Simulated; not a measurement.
# MoN (doublet): PBE, BLYP, r2SCAN, B97M-V, PBE0, B3LYP, wB97M-V over vertical spin and charge gaps, def2-QZVPP

Aim: run MoN (doublet) with these functionals over vertical spin and charge gaps, and hold them against the top wave-function level at the same points.

Method: def2-QZVPP, all electrons in the functionals; program: unnamed code, Gaussian basis.

The runs, in order: PBE, BLYP, r2SCAN, B97M-V, PBE0, B3LYP, wB97M-V, at charge 0, doublet; charge 0, quartet; charge 1, singlet; charge 1, triplet.

2 further runs of the same task are left out: 2 set aside as unsound or not needed.

### 1 The system

The geometry is a PBE0/def2-TZVP stationary point (not a proven minimum). No spin-orbit coupling is included. Elements past krypton take def2 core potentials.

2 atoms, charge 0, spin multiplicity 2.

Atoms are counted from 1 here; the program's logs count them from 0.

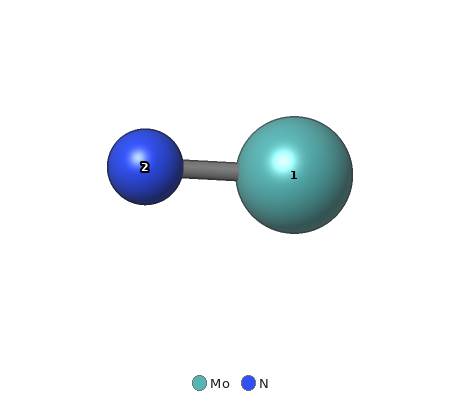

The geometry (molybdenum teal, nitrogen blue); atoms are numbered from 1 in the order of the file.

As a file:

```
Mo    0.00000    0.00000    0.00000
N     0.00000    0.00000    1.60180
```

No dispersion term is added; B97M-V, wB97M-V hold VV10 nonlocal correlation. B3LYP takes the VWN-RPA correlation.

The geometry shown and the zero of energy belong to the point charge 0, doublet. The yardstick, UCCSD(T), and other wave-function levels (R restricted, U unrestricted, valence and pair active spaces) come from earlier runs.

### 2 PBE, charge 0, doublet

The input, in.yaml:

```yaml
crystal:
  periodic: [false, false, false]
  atoms:
    - {symbol: Mo, position_ang: [0.000000, 0.000000, 0.000000]}
    - {symbol: N, position_ang: [0.000000, 0.000000, 1.601800]}
basis:
  gaussian: {orbitals: "def2-QZVPP.json"}
magnetization: {spin_polarized: true, initial_magnetization: 1}
hamiltonian: {xc: {name: PBE}}
output: {orbitals: {seedname: orbitals}}
```

Launch:

```sh
dft run in.yaml --threads 2 --pin off --events-out ev --progress --plain --max-ram 24576MiB --backend cuda --devices 0, --max-vram 18GiB
```

Log, cut to the lines that bear on the results:

```text
Functional definition: PBE
  name "PBE"
  cite "Perdew, Burke & Ernzerhof, Phys. Rev. Lett. 77, 3865 (1996) doi:10.1103/PhysRevLett.77.3865"
  parent pbe
[...]
555 factors; their error is unknown
[...]
mean field -3343.37330466 eV, -122.8667027263 hartree, gradient 5.7e-6 eV, S^2 1.756021; 8 other end points of the search recorded, 0 dependent functions left out
reference -3343.37334484 eV, -122.8667042030 hartree; 11, 10 occupied and 127, 128 virtual orbitals, 555 factors
Total energy: -3343.37334484 eV, -122.8667042030 hartree
```

Wall time 6.5 s (1 × H100 (card shared with other runs) with 2 threads of AMD EPYC 7R13, shared host); peak host memory 0.77 GiB.

From the report: ⟨S²⟩ of the determinant 1.756 (pure doublet: 0.75). The determinant is far from a pure spin state, so its energy mixes those of several spin states (harmless only where they are near-degenerate, as at dissociation).

### 3 PBE, charge 0, quartet

in.yaml, as its differences from that of step 2:

```diff
@@ -7,3 +7,3 @@
   gaussian: {orbitals: "def2-QZVPP.json"}
-magnetization: {spin_polarized: true, initial_magnetization: 1}
+magnetization: {spin_polarized: true, initial_magnetization: 3}
 hamiltonian: {xc: {name: PBE}}
```

Same command.

Log, cut to the lines that bear on the results:

```text
Functional definition: PBE
  name "PBE"
  cite "Perdew, Burke & Ernzerhof, Phys. Rev. Lett. 77, 3865 (1996) doi:10.1103/PhysRevLett.77.3865"
  parent pbe
[...]
555 factors; their error is unknown
[...]
mean field -3344.00608177 eV, -122.8899568562 hartree, gradient 7.5e-6 eV, S^2 3.789336; 0 other end points of the search recorded, 0 dependent functions left out
reference -3344.00612699 eV, -122.8899585182 hartree; 12, 9 occupied and 126, 129 virtual orbitals, 555 factors
Total energy: -3344.00612699 eV, -122.8899585182 hartree
```

Wall time 5.5 s (1 × H100 (card shared with other runs) with 2 threads of AMD EPYC 7R13, shared host); peak host memory 0.76 GiB.

From the report: ⟨S²⟩ of the determinant 3.789 (pure quartet: 3.75).

From charge 0, doublet: -14.6 kcal/mol.

### 4 PBE, charge 1, singlet

in.yaml, as its differences from that of step 3:

```diff
@@ -7,3 +7,4 @@
   gaussian: {orbitals: "def2-QZVPP.json"}
-magnetization: {spin_polarized: true, initial_magnetization: 3}
+total_charge: 1
+magnetization: {spin_polarized: true, initial_magnetization: 0}
 hamiltonian: {xc: {name: PBE}}
```

Same command.

Log, cut to the lines that bear on the results:

```text
Functional definition: PBE
  name "PBE"
  cite "Perdew, Burke & Ernzerhof, Phys. Rev. Lett. 77, 3865 (1996) doi:10.1103/PhysRevLett.77.3865"
  parent pbe
[...]
555 factors; their error is unknown
[...]
mean field -3335.97506867 eV, -122.5948225684 hartree, gradient 8.1e-6 eV, S^2 1.001276; 9 other end points of the search recorded, 0 dependent functions left out
reference -3335.97510454 eV, -122.5948238865 hartree; 10, 10 occupied and 128, 128 virtual orbitals, 555 factors
Total energy: -3335.97510454 eV, -122.5948238865 hartree
```

Wall time 9 s (1 × H100 (card shared with other runs) with 2 threads of AMD EPYC 7R13, shared host); peak host memory 0.77 GiB.

From the report: ⟨S²⟩ of the determinant 1.001 (pure singlet: 0.00). The determinant is far from a pure spin state, so its energy mixes those of several spin states (harmless only where they are near-degenerate, as at dissociation).

From charge 0, doublet: +170.6 kcal/mol.

### 5 PBE, charge 1, triplet

in.yaml, as its differences from that of step 4:

```diff
@@ -8,3 +8,3 @@
 total_charge: 1
-magnetization: {spin_polarized: true, initial_magnetization: 0}
+magnetization: {spin_polarized: true, initial_magnetization: 2}
 hamiltonian: {xc: {name: PBE}}
```

The command is unchanged.

Log, cut to the lines that bear on the results:

```text
Functional definition: PBE
  name "PBE"
  cite "Perdew, Burke & Ernzerhof, Phys. Rev. Lett. 77, 3865 (1996) doi:10.1103/PhysRevLett.77.3865"
  parent pbe
[...]
555 factors; their error is unknown
[...]
mean field -3336.31618852 eV, -122.6073584919 hartree, gradient 4.5e-5 eV, S^2 2.049767; 1 other end points of the search recorded, 0 dependent functions left out
reference -3336.31622634 eV, -122.6073598815 hartree; 11, 9 occupied and 127, 129 virtual orbitals, 555 factors
Total energy: -3336.31622634 eV, -122.6073598815 hartree
```

It took 3.8 s on 1 × H100 (card shared with other runs) with 2 threads of AMD EPYC 7R13, shared host; peak host memory 0.77 GiB.

From the report: ⟨S²⟩ of the determinant 2.050 (pure triplet: 2.00).

From charge 0, doublet: +162.7 kcal/mol.

### 6 BLYP, charge 0, doublet

The input, in.yaml:

```yaml
crystal:
  periodic: [false, false, false]
  atoms:
    - {symbol: Mo, position_ang: [0.000000, 0.000000, 0.000000]}
    - {symbol: N, position_ang: [0.000000, 0.000000, 1.601800]}
basis:
  gaussian: {orbitals: "def2-QZVPP.json"}
magnetization: {spin_polarized: true, initial_magnetization: 1}
hamiltonian: {xc: {name: BLYP}}
```

The command is unchanged.

Log, cut to the lines that bear on the results:

```text
Functional definition: BLYP
  name "BLYP"
  cite "Becke, Phys. Rev. A 38, 3098 (1988) doi:10.1103/PhysRevA.38.3098"
  cite "Lee, Yang & Parr, Phys. Rev. B 37, 785 (1988) doi:10.1103/PhysRevB.37.785"
[...]
555 factors; their error is unknown
[...]
mean field -3343.64298557 eV, -122.8766133170 hartree, gradient 3.3e-6 eV, S^2 1.754673; 8 other end points of the search recorded, 0 dependent functions left out
reference -3343.64323524 eV, -122.8766224923 hartree; 11, 10 occupied and 127, 128 virtual orbitals, 555 factors
Total energy: -3343.64323524 eV, -122.8766224923 hartree
```

Wall time 10 s (1 × H100 (card shared with other runs) with 2 threads of AMD EPYC 7R13, shared host); peak host memory 0.76 GiB.

From the report: ⟨S²⟩ of the determinant 1.755 (pure doublet: 0.75). The determinant is far from a pure spin state, so its energy mixes those of several spin states (harmless only where they are near-degenerate, as at dissociation).

### 7 BLYP, charge 0, quartet

in.yaml, as its differences from that of step 6:

```diff
@@ -7,3 +7,3 @@
   gaussian: {orbitals: "def2-QZVPP.json"}
-magnetization: {spin_polarized: true, initial_magnetization: 1}
+magnetization: {spin_polarized: true, initial_magnetization: 3}
 hamiltonian: {xc: {name: BLYP}}
```

Launched as before.

Log, cut to the lines that bear on the results:

```text
Functional definition: BLYP
  name "BLYP"
  cite "Becke, Phys. Rev. A 38, 3098 (1988) doi:10.1103/PhysRevA.38.3098"
  cite "Lee, Yang & Parr, Phys. Rev. B 37, 785 (1988) doi:10.1103/PhysRevB.37.785"
[...]
555 factors; their error is unknown
[...]
mean field -3344.12561722 eV, -122.8943497029 hartree, gradient 1.3e-5 eV, S^2 3.776474; 0 other end points of the search recorded, 0 dependent functions left out
reference -3344.12587235 eV, -122.8943590789 hartree; 12, 9 occupied and 126, 129 virtual orbitals, 555 factors
Total energy: -3344.12587235 eV, -122.8943590789 hartree
```

Wall time 5.5 s (1 × H100 (card shared with other runs) with 2 threads of AMD EPYC 7R13, shared host); peak host memory 0.76 GiB.

From the report: ⟨S²⟩ of the determinant 3.776 (pure quartet: 3.75).

From charge 0, doublet: -11.1 kcal/mol.

### 8 BLYP, charge 1, singlet

in.yaml, as its differences from that of step 7:

```diff
@@ -7,3 +7,4 @@
   gaussian: {orbitals: "def2-QZVPP.json"}
-magnetization: {spin_polarized: true, initial_magnetization: 3}
+total_charge: 1
+magnetization: {spin_polarized: true, initial_magnetization: 0}
 hamiltonian: {xc: {name: BLYP}}
```

Launched as before.

Log, cut to the lines that bear on the results:

```text
Functional definition: BLYP
  name "BLYP"
  cite "Becke, Phys. Rev. A 38, 3098 (1988) doi:10.1103/PhysRevA.38.3098"
  cite "Lee, Yang & Parr, Phys. Rev. B 37, 785 (1988) doi:10.1103/PhysRevB.37.785"
[...]
555 factors; their error is unknown
[...]
mean field -3336.31710101 eV, -122.6073920253 hartree, gradient 1.0e-5 eV, S^2 1.001211; 11 other end points of the search recorded, 0 dependent functions left out
reference -3336.31735475 eV, -122.6074013498 hartree; 10, 10 occupied and 128, 128 virtual orbitals, 555 factors
Total energy: -3336.31735475 eV, -122.6074013498 hartree
```

Wall time 14 s (1 × H100 (card shared with other runs) with 2 threads of AMD EPYC 7R13, shared host); peak host memory 0.77 GiB.

From the report: ⟨S²⟩ of the determinant 1.001 (pure singlet: 0.00). The determinant is far from a pure spin state, so its energy mixes those of several spin states (harmless only where they are near-degenerate, as at dissociation).

From charge 0, doublet: +168.9 kcal/mol.

### 9 BLYP, charge 1, triplet

in.yaml, as its differences from that of step 8:

```diff
@@ -8,3 +8,3 @@
 total_charge: 1
-magnetization: {spin_polarized: true, initial_magnetization: 0}
+magnetization: {spin_polarized: true, initial_magnetization: 2}
 hamiltonian: {xc: {name: BLYP}}
```

Same command.

Log, cut to the lines that bear on the results:

```text
Functional definition: BLYP
  name "BLYP"
  cite "Becke, Phys. Rev. A 38, 3098 (1988) doi:10.1103/PhysRevA.38.3098"
  cite "Lee, Yang & Parr, Phys. Rev. B 37, 785 (1988) doi:10.1103/PhysRevB.37.785"
[...]
555 factors; their error is unknown
[...]
mean field -3336.55778281 eV, -122.6162369181 hartree, gradient 3.9e-5 eV, S^2 2.037300; 3 other end points of the search recorded, 0 dependent functions left out
reference -3336.55803813 eV, -122.6162463011 hartree; 11, 9 occupied and 127, 129 virtual orbitals, 555 factors
Total energy: -3336.55803813 eV, -122.6162463011 hartree
```

Wall time 4.8 s (1 × H100 (card shared with other runs) with 2 threads of AMD EPYC 7R13, shared host); peak host memory 0.77 GiB.

From the report: ⟨S²⟩ of the determinant 2.037 (pure triplet: 2.00).

From charge 0, doublet: +163.4 kcal/mol.

### 10 r2SCAN, charge 0, doublet

The input, in.yaml:

```yaml
crystal:
  periodic: [false, false, false]
  atoms:
    - {symbol: Mo, position_ang: [0.000000, 0.000000, 0.000000]}
    - {symbol: N, position_ang: [0.000000, 0.000000, 1.601800]}
basis:
  gaussian: {orbitals: "def2-QZVPP.json"}
magnetization: {spin_polarized: true, initial_magnetization: 1}
hamiltonian: {xc: {name: r2SCAN}}
```

Same command.

Log, cut to the lines that bear on the results:

```text
Functional definition: r2SCAN
  name "r2SCAN"
  cite "Furness, Kaplan, Ning, Perdew & Sun, J. Phys. Chem. Lett. 11, 8208 (2020) doi:10.1021/acs.jpclett.0c02405"
  cite "Furness, Kaplan, Ning, Perdew & Sun, J. Phys. Chem. Lett. 11, 9248 (2020) doi:10.1021/acs.jpclett.0c03077"
  parent r2scan
[...]
555 factors; their error is unknown
[...]
mean field -3344.29133171 eV, -122.9004395981 hartree, gradient 4.5e-6 eV, S^2 1.762424; 9 other end points of the search recorded, 0 dependent functions left out
reference -3344.29135358 eV, -122.9004404021 hartree; 11, 10 occupied and 127, 128 virtual orbitals, 555 factors
Total energy: -3344.29135358 eV, -122.9004404021 hartree
```

Run time: 12 s. Hardware: 1 × H100 (card shared with other runs) with 2 threads of AMD EPYC 7R13, shared host; peak host memory 0.81 GiB.

From the report: ⟨S²⟩ of the determinant 1.762 (pure doublet: 0.75). The determinant is far from a pure spin state, so its energy mixes those of several spin states (harmless only where they are near-degenerate, as at dissociation).

### 11 r2SCAN, charge 0, quartet

in.yaml, as its differences from that of step 10:

```diff
@@ -7,3 +7,3 @@
   gaussian: {orbitals: "def2-QZVPP.json"}
-magnetization: {spin_polarized: true, initial_magnetization: 1}
+magnetization: {spin_polarized: true, initial_magnetization: 3}
 hamiltonian: {xc: {name: r2SCAN}}
```

Same command.

Log, cut to the lines that bear on the results:

```text
Functional definition: r2SCAN
  name "r2SCAN"
  cite "Furness, Kaplan, Ning, Perdew & Sun, J. Phys. Chem. Lett. 11, 8208 (2020) doi:10.1021/acs.jpclett.0c02405"
  cite "Furness, Kaplan, Ning, Perdew & Sun, J. Phys. Chem. Lett. 11, 9248 (2020) doi:10.1021/acs.jpclett.0c03077"
  parent r2scan
[...]
555 factors; their error is unknown
[...]
mean field -3344.95413330 eV, -122.9247971074 hartree, gradient 6.0e-5 eV, S^2 3.833057; 0 other end points of the search recorded, 0 dependent functions left out
reference -3344.95415413 eV, -122.9247978729 hartree; 12, 9 occupied and 126, 129 virtual orbitals, 555 factors
Total energy: -3344.95415413 eV, -122.9247978729 hartree
```

It took 4.7 s on 1 × H100 (card shared with other runs) with 2 threads of AMD EPYC 7R13, shared host; peak host memory 0.8 GiB.

From the report: ⟨S²⟩ of the determinant 3.833 (pure quartet: 3.75).

From charge 0, doublet: -15.3 kcal/mol.

### 12 r2SCAN, charge 1, singlet

in.yaml, as its differences from that of step 11:

```diff
@@ -7,3 +7,4 @@
   gaussian: {orbitals: "def2-QZVPP.json"}
-magnetization: {spin_polarized: true, initial_magnetization: 3}
+total_charge: 1
+magnetization: {spin_polarized: true, initial_magnetization: 0}
 hamiltonian: {xc: {name: r2SCAN}}
```

Launched as before.

Log, cut to the lines that bear on the results:

```text
Functional definition: r2SCAN
  name "r2SCAN"
  cite "Furness, Kaplan, Ning, Perdew & Sun, J. Phys. Chem. Lett. 11, 8208 (2020) doi:10.1021/acs.jpclett.0c02405"
  cite "Furness, Kaplan, Ning, Perdew & Sun, J. Phys. Chem. Lett. 11, 9248 (2020) doi:10.1021/acs.jpclett.0c03077"
  parent r2scan
[...]
555 factors; their error is unknown
[...]
mean field -3336.93924153 eV, -122.6302552675 hartree, gradient 1.7e-5 eV, S^2 1.002845; 10 other end points of the search recorded, 0 dependent functions left out
reference -3336.93925573 eV, -122.6302557895 hartree; 10, 10 occupied and 128, 128 virtual orbitals, 555 factors
Total energy: -3336.93925573 eV, -122.6302557895 hartree
```

It took 14 s on 1 × H100 (card shared with other runs) with 2 threads of AMD EPYC 7R13, shared host; peak host memory 0.8 GiB.

From the report: ⟨S²⟩ of the determinant 1.003 (pure singlet: 0.00). The determinant is far from a pure spin state, so its energy mixes those of several spin states (harmless only where they are near-degenerate, as at dissociation).

From charge 0, doublet: +169.5 kcal/mol.

### 13 r2SCAN, charge 1, triplet

in.yaml, as its differences from that of step 12:

```diff
@@ -8,3 +8,3 @@
 total_charge: 1
-magnetization: {spin_polarized: true, initial_magnetization: 0}
+magnetization: {spin_polarized: true, initial_magnetization: 2}
 hamiltonian: {xc: {name: r2SCAN}}
```

Same command.

Log, cut to the lines that bear on the results:

```text
Functional definition: r2SCAN
  name "r2SCAN"
  cite "Furness, Kaplan, Ning, Perdew & Sun, J. Phys. Chem. Lett. 11, 8208 (2020) doi:10.1021/acs.jpclett.0c02405"
  cite "Furness, Kaplan, Ning, Perdew & Sun, J. Phys. Chem. Lett. 11, 9248 (2020) doi:10.1021/acs.jpclett.0c03077"
  parent r2scan
[...]
555 factors; their error is unknown
[...]
mean field -3337.19573967 eV, -122.6396814003 hartree, gradient 1.2e-5 eV, S^2 2.115631; 6 other end points of the search recorded, 0 dependent functions left out
reference -3337.19575433 eV, -122.6396819392 hartree; 11, 9 occupied and 127, 129 virtual orbitals, 555 factors
Total energy: -3337.19575433 eV, -122.6396819392 hartree
```

Run time: 6.5 s. Hardware: 1 × H100 (card shared with other runs) with 2 threads of AMD EPYC 7R13, shared host; peak host memory 0.8 GiB.

From the report: ⟨S²⟩ of the determinant 2.116 (pure triplet: 2.00).

From charge 0, doublet: +163.6 kcal/mol.

### 14 B97M-V, charge 0, doublet

The input, in.yaml:

```yaml
crystal:
  periodic: [false, false, false]
  atoms:
    - {symbol: Mo, position_ang: [0.000000, 0.000000, 0.000000]}
    - {symbol: N, position_ang: [0.000000, 0.000000, 1.601800]}
basis:
  gaussian: {orbitals: "def2-QZVPP.json"}
magnetization: {spin_polarized: true, initial_magnetization: 1}
hamiltonian: {xc: {name: B97M-V}}
```

The command is unchanged.

Log, cut to the lines that bear on the results:

```text
Functional definition: B97M-V
  name "B97M-V"
  cite "Mardirossian & Head-Gordon, J. Chem. Phys. 142, 074111 (2015) doi:10.1063/1.4907719"
  cite "Becke, J. Chem. Phys. 107, 8554 (1997) doi:10.1063/1.475007"
  cite "Vydrov & Van Voorhis, J. Chem. Phys. 133, 244103 (2010) doi:10.1063/1.3521275"
  # Of w^i u^j: cxij and so on, Table III.
[...]
  gx(w, u) = cx00 + cx01*u + cx02*u^2 + (cx10 + cx11*u)*w
[...]
  gos(w, u) = cos00 + cos01*u + cos03*u^3 + cos10*w + cos32*w^3*u^2
[...]
      + integral(e_c_pw_mod_opposite_spin*gos(b97_w_opposite, b97_u_opposite)) + vv10(b, c)
555 factors; their error is unknown
[...]
mean field -3343.75417385 eV, -122.8806994110 hartree, gradient 5.2e-6 eV, S^2 1.756022; 11 other end points of the search recorded, 0 dependent functions left out
reference -3343.75423666 eV, -122.8807017191 hartree; 11, 10 occupied and 127, 128 virtual orbitals, 555 factors
Total energy: -3343.75423666 eV, -122.8807017191 hartree
```

Run time: 16 s. Hardware: 1 × H100 (card shared with other runs) with 2 threads of AMD EPYC 7R13, shared host; peak host memory 0.89 GiB.

From the report: ⟨S²⟩ of the determinant 1.756 (pure doublet: 0.75). The determinant is far from a pure spin state, so its energy mixes those of several spin states (harmless only where they are near-degenerate, as at dissociation).

### 15 B97M-V, charge 0, quartet

in.yaml, as its differences from that of step 14:

```diff
@@ -7,3 +7,3 @@
   gaussian: {orbitals: "def2-QZVPP.json"}
-magnetization: {spin_polarized: true, initial_magnetization: 1}
+magnetization: {spin_polarized: true, initial_magnetization: 3}
 hamiltonian: {xc: {name: B97M-V}}
```

The command is unchanged.

Log, cut to the lines that bear on the results:

```text
Functional definition: B97M-V
  name "B97M-V"
  cite "Mardirossian & Head-Gordon, J. Chem. Phys. 142, 074111 (2015) doi:10.1063/1.4907719"
  cite "Becke, J. Chem. Phys. 107, 8554 (1997) doi:10.1063/1.475007"
  cite "Vydrov & Van Voorhis, J. Chem. Phys. 133, 244103 (2010) doi:10.1063/1.3521275"
  # Of w^i u^j: cxij and so on, Table III.
[...]
  gx(w, u) = cx00 + cx01*u + cx02*u^2 + (cx10 + cx11*u)*w
[...]
  gos(w, u) = cos00 + cos01*u + cos03*u^3 + cos10*w + cos32*w^3*u^2
[...]
      + integral(e_c_pw_mod_opposite_spin*gos(b97_w_opposite, b97_u_opposite)) + vv10(b, c)
555 factors; their error is unknown
[...]
mean field -3344.44048103 eV, -122.9059207347 hartree, gradient 4.1e-5 eV, S^2 3.836378; 2 other end points of the search recorded, 0 dependent functions left out
reference -3344.44054485 eV, -122.9059230799 hartree; 12, 9 occupied and 126, 129 virtual orbitals, 555 factors
Total energy: -3344.44054485 eV, -122.9059230799 hartree
```

Wall time 11 s (1 × H100 (card shared with other runs) with 2 threads of AMD EPYC 7R13, shared host); peak host memory 0.86 GiB.

From the report: ⟨S²⟩ of the determinant 3.836 (pure quartet: 3.75).

From charge 0, doublet: -15.8 kcal/mol.

### 16 B97M-V, charge 1, singlet

in.yaml, as its differences from that of step 15:

```diff
@@ -7,3 +7,4 @@
   gaussian: {orbitals: "def2-QZVPP.json"}
-magnetization: {spin_polarized: true, initial_magnetization: 3}
+total_charge: 1
+magnetization: {spin_polarized: true, initial_magnetization: 0}
 hamiltonian: {xc: {name: B97M-V}}
```

The command is unchanged.

Log, cut to the lines that bear on the results:

```text
Functional definition: B97M-V
  name "B97M-V"
  cite "Mardirossian & Head-Gordon, J. Chem. Phys. 142, 074111 (2015) doi:10.1063/1.4907719"
  cite "Becke, J. Chem. Phys. 107, 8554 (1997) doi:10.1063/1.475007"
  cite "Vydrov & Van Voorhis, J. Chem. Phys. 133, 244103 (2010) doi:10.1063/1.3521275"
  # Of w^i u^j: cxij and so on, Table III.
[...]
  gx(w, u) = cx00 + cx01*u + cx02*u^2 + (cx10 + cx11*u)*w
[...]
  gos(w, u) = cos00 + cos01*u + cos03*u^3 + cos10*w + cos32*w^3*u^2
[...]
      + integral(e_c_pw_mod_opposite_spin*gos(b97_w_opposite, b97_u_opposite)) + vv10(b, c)
555 factors; their error is unknown
[...]
mean field -3336.56254900 eV, -122.6164120725 hartree, gradient 2.3e-5 eV, S^2 1.002757; 8 other end points of the search recorded, 0 dependent functions left out
reference -3336.56260104 eV, -122.6164139850 hartree; 10, 10 occupied and 128, 128 virtual orbitals, 555 factors
Total energy: -3336.56260104 eV, -122.6164139850 hartree
```

Wall time 51 s (1 × H100 (card shared with other runs) with 2 threads of AMD EPYC 7R13, shared host); peak host memory 0.87 GiB.

From the report: ⟨S²⟩ of the determinant 1.003 (pure singlet: 0.00). The determinant is far from a pure spin state, so its energy mixes those of several spin states (harmless only where they are near-degenerate, as at dissociation).

From charge 0, doublet: +165.8 kcal/mol.

[end of part 1 of 2]
